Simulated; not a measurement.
# Bands of BaTiO₃ along high-symmetry lines

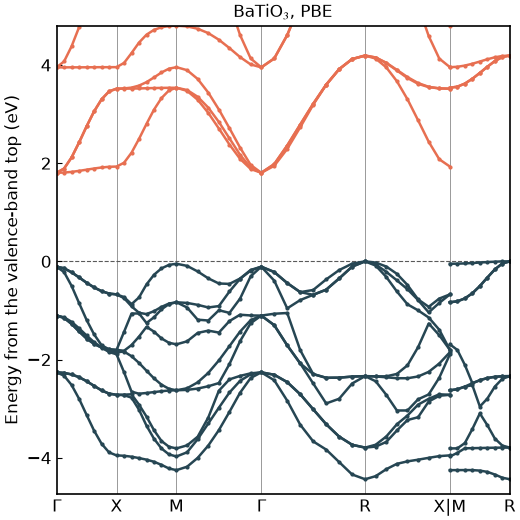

BaTiO₃ in the cubic space group Pm3̄m; a = 4.006 Å. The bands below were computed with PBE (a plane-wave cutoff of 420 eV and 6 × 6 × 6 k-points). Dots are the computed points. Zero is the top of the valence band.

Along this path the valence-band top lies at R and the conduction-band bottom at Γ. That makes an indirect gap of 1.80 eV. Vertical transitions start at 1.91 eV, at Γ. The top valence bands (9 of them) reach down to −4.4 eV. PBE as a rule gives too small a gap, so the measured one is probably larger. Spin–orbit coupling isn't included.

Cost of the run (SCF and bands, PBE, BaTiO3, 5 atoms, k-mesh 6×6×6, cutoff 420 eV): 2 s of wall time on 4 threads of Intel Xeon Platinum 8488C (Sapphire Rapids), shared host.
